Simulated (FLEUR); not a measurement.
## Energy of Ga along an even scaling of the cell

System: Ga (Cmcm, 2 atoms in the cell).
Method: Kohn-Sham DFT of a periodic cell, PBEsol, all-electron, no spin polarisation (FLEUR MaX-R8.1 (later development tree)).

The 7 runs differ only in the geometry, by an even scaling of the cell at fixed fractional positions. The structure derives from an entry of the Crystallography Open Database.

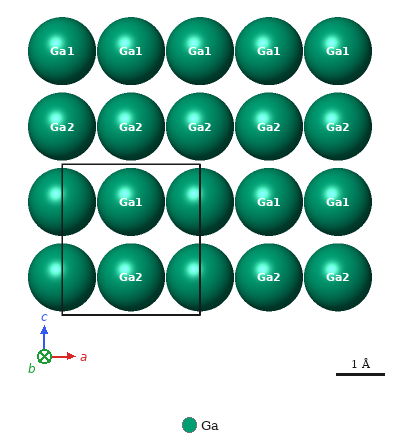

Figure 1. The structure of run 4 (spheres-only view of the cell 2 times as large as that of the calculation, set on its symmetry axes, repeated 2 × 1 × 2, along the b axis; atoms are numbered from 1 in the order of the input). An atom can appear more than once, as a periodic image.

### Input of run 4
```
<?xml version="1.0" encoding="UTF-8" standalone="no"?>
<fleurInput fleurInputVersion="0.39">
   <comment>
      Ga                                                                                                  
   </comment>
   <calculationSetup>
      <cutoffs Kmax="4.3" Gmax="13.3" GmaxXC="13.3" numbands="0"/>
      <scfLoop itmax="60" minDistance="0.00001" maxIterBroyd="15" imix="Anderson" alpha="0.05" precondParam="0.0" spinf="2.0" sdNocoIR="T"/>
      <coreElectrons ctail="T" frcor="F" kcrel="0" coretail_lmax="0"/>
      <xcFunctional name="PBEs" relativisticCorrections="F"/>
      <magnetism jspins="1"/>
      <soc l_soc="F" theta="0.0" phi="0.0" spav="F"/>
      <expertModes spex="0" secvar="F"/>
      <geometryOptimization l_f="T" forcealpha="1.0" forcemix="BFGS" epsdisp="0.0005" epsforce="0.0002"/>
      <ldaU l_linMix="F" mixParam="0.05" spinf="1.0"/>
   </calculationSetup>
   <cell>
      <bzIntegration valenceElectrons="42.0" mode="hist" fermiSmearingEnergy="0.00183747">
         <kPointListSelection listName="default-1"/>
         <!-- k-points included here -->
         <xi:include xmlns:xi="http://www.w3.org/2001/XInclude" href="kpts.xml"> </xi:include>
      </bzIntegration>
      <!-- symmetry operations included here -->
      <xi:include xmlns:xi="http://www.w3.org/2001/XInclude" href="sym.xml"> </xi:include>
      <bulkLattice scale="1.0">
         <bravaisMatrix>
            <row-1>    2.7401028806699999    -7.6817366964990006     0.0000000000000000</row-1>
            <row-2>    2.7401028806699999     7.6817366964990006     0.0000000000000000</row-2>
            <row-3>    0.0000000000000000     0.0000000000000000     5.9904318149819993</row-3>
         </bravaisMatrix>
      </bulkLattice>
   </cell>
   <atomSpecies>
      <species name="Gallium (Ga)" element="Ga" atomicNumber="31">
         <mtSphere radius="2.28" gridPoints="777" logIncrement="0.016"/>
         <atomicCutoffs lmax="9" lnonsphr="9"/>
         <electronConfig flipSpins="F">
            <coreConfig>(1s1/2) (2s1/2) (2p1/2) (2p3/2)</coreConfig>
            <valenceConfig>(3s1/2) (3p1/2) (3p3/2) (4s1/2) (3d3/2) (3d5/2) (4p1/2) (4p3/2)</valenceConfig>
            <stateOccupation state="(4p1/2)" spinUp="0.166667" spinDown="0.166667"/>
            <stateOccupation state="(4p3/2)" spinUp="0.333333" spinDown="0.333333"/>
         </electronConfig>
         <energyParameters s="4" p="4" d="3" f="4"/>
         <lo type="SCLO" l="0" n="3" eDeriv="0"/>
         <lo type="SCLO" l="1" n="3" eDeriv="0"/>
         <lo type="SCLO" l="1" n="3" eDeriv="1"/>
         <lo type="HELO" l="2" n="4" eDeriv="0"/>
         <lo type="HELO" l="2" n="4" eDeriv="1"/>
         <lo type="SCLO" l="3" n="4" eDeriv="2"/>
      </species>
   </atomSpecies>
   <atomGroups>
      <atomGroup species="Gallium (Ga)">
         <relPos label="                   1">.1330000000 -.1330000000 -1.000/4.000</relPos>
         <relPos label="                   2">-.1330000000 .1330000000 1.000/4.000</relPos>
         <force calculate="T" relaxXYZ="TTT"/>
      </atomGroup>
   </atomGroups>
   <output dos="F" band="F" slice="F">
      <checks vchk="F" cdinf="F"/>
      <bandDOS minEnergy="-.5*Htr" maxEnergy="0.5*Htr" sigma="0.015" storeEVData="T"/>
      <vacuumDOS vacdos="F" integ="F" star="F" nstars="0" locx1="0.0" locy1="0.0" locx2="0.0" locy2="0.0" nstm="0" tworkf="0.0"/>
      <unfoldingBand unfoldBand="F" supercellX="1" supercellY="1" supercellZ="1"/>
      <plotting iplot="0" polar="F">
         <plot TwoD="T" vec1="  1.0  0.0  0.0" vec2="  0.0  1.0  0.0" vec3="  0.0  0.0  1.0" zero="  0.0  0.0  0.0" file="plot"/>
      </plotting>
      <chargeDensitySlicing numkpt="0" minEigenval="0.0" maxEigenval="0.0" nnne="0" pallst="F"/>
      <specialOutput eonly="F"/>
      <moessbauerParams electricFieldGradient="T" isomerShift="T" coreHyperfine="T" valenceHyperfine="T"/>
      <magneticCircularDichroism mcd="F" energyLo="-10.0" energyUp="0.0"/>
   </output>
  <!-- We include the file relax.xml here to enable relaxations (see documentation) -->
  <xi:include xmlns:xi="http://www.w3.org/2001/XInclude" href="relax.xml"> <xi:fallback/> </xi:include>
</fleurInput>
```

Command:
```bash
inpgen -f crystal.txt -profile fastHighL; fleur_MPI
```

Lattice vectors (Å) and fractional positions of run 4:
```
   1.450000   -4.065000    0.000000
   1.450000    4.065000    0.000000
   0.000000    0.000000    3.170000
Ga  0.133000  0.867000  0.750000
Ga  0.867000  0.133000  0.250000
```

Run 6 has the same physical settings and fractional positions; its lattice vectors (Å) are:
```
   1.469081   -4.118493    0.000000
   1.469081    4.118493    0.000000
   0.000000    0.000000    3.211715
```

### Results, with one run withheld

```csv
run,volume per atom (Å³),"free energy per atom, from the lowest run given (meV)"
1,17.564,2.05
2,17.937,0.00
3,18.311,0.94
4,18.685,4.62
5,19.058,10.65
6,19.432,?
7,19.806,28.64
```

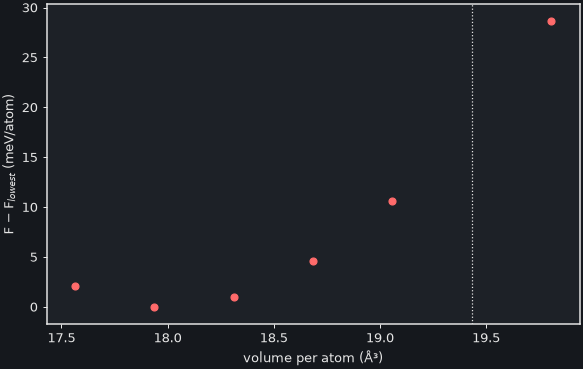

Figure 2. Free energy per atom of the runs given; the dotted line marks run 6.

Estimate the energy of run 6 from the others.

A cubic polynomial in V^(−2/3) (the Birch–Murnaghan form), fitted to the 6 runs given, misses them by at most 0.02 meV per atom. With x = V^(−2/3) − 0.14278 Å⁻², it reads F = 2.8567 − 2047.5 x + 3.5471e+05 x² + 1.6092e+06 x³ (meV per atom). At run 6 it gives 18.73 meV per atom, and the run itself gives 18.73. The fit has its minimum at 17.997 Å³ per atom, where V d²F/dV² gives 61.8 GPa. Cell shape and fractional positions are held, so this is the stiffness under even scaling; the relaxed bulk modulus wasn't computed.

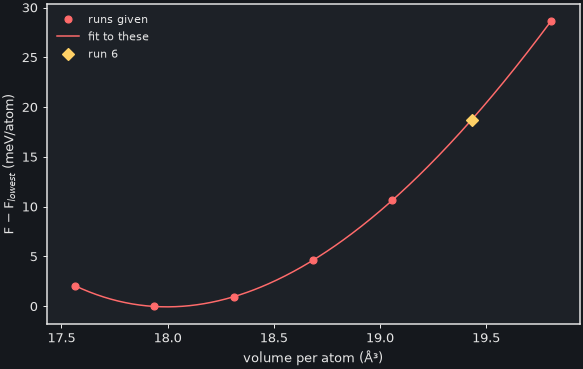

Figure 3. The fit and the withheld run.

### Output (run 6)
```
Welcome to FLEUR        (www.flapw.de)
      MaX-Release 8.1          (www.max-centre.eu)

 ========== k-point set info ==========
 Selected k-point list: default-1
 k-point list type: mesh
 10 x 10 x 8
 Number of k points: 155

 ------------Calculation Setup---------------------------
 Number of MPI-tasks      :            1
 Number of PE/node        :            1
 Number of OMP-threads    :            1
 Most efficient MPI parallelization for:
           1           5          31         155
 Additional eigenvalue parallelization possible
 Number of basis functions:          448
 Approximate size of matrices (H+S) per k-point:         0.003 GB
 --------------------------------------------------------

 Iteration:     1   Distance:       5.02517492 me/bohr^3

 Iteration:     2   Distance:       4.50490148 me/bohr^3

 Iteration:     3   Distance:       2.32712456 me/bohr^3

 Iteration:     4   Distance:       0.34879519 me/bohr^3

 Iteration:     5   Distance:       0.45602996 me/bohr^3

 Iteration:     6   Distance:       0.04299233 me/bohr^3

 Iteration:     7   Distance:       0.03855846 me/bohr^3

 Iteration:     8   Distance:       0.03482338 me/bohr^3

 Iteration:     9   Distance:       0.00186127 me/bohr^3

 Iteration:    10   Distance:       0.00205108 me/bohr^3

 Iteration:    11   Distance:       0.00004961 me/bohr^3

 Iteration:    12   Distance:       0.00007306 me/bohr^3

 Iteration:    13   Distance:       0.00001346 me/bohr^3

 Iteration:    14   Distance:       0.00000059 me/bohr^3

 ********************************************************************
 Run finished successfully
 Stop message:
   all done
 ********************************************************************
```

Wall times with 2 atoms in the input: PBEsol equation of state (6 runs), 92 s to 1.9 min each; PBEsol single point, 2.9 min. They ran on one thread of Arm Neoverse V2. The times give a sense of scale, and aren't a controlled comparison. The hosts were shared, so the times are rough.
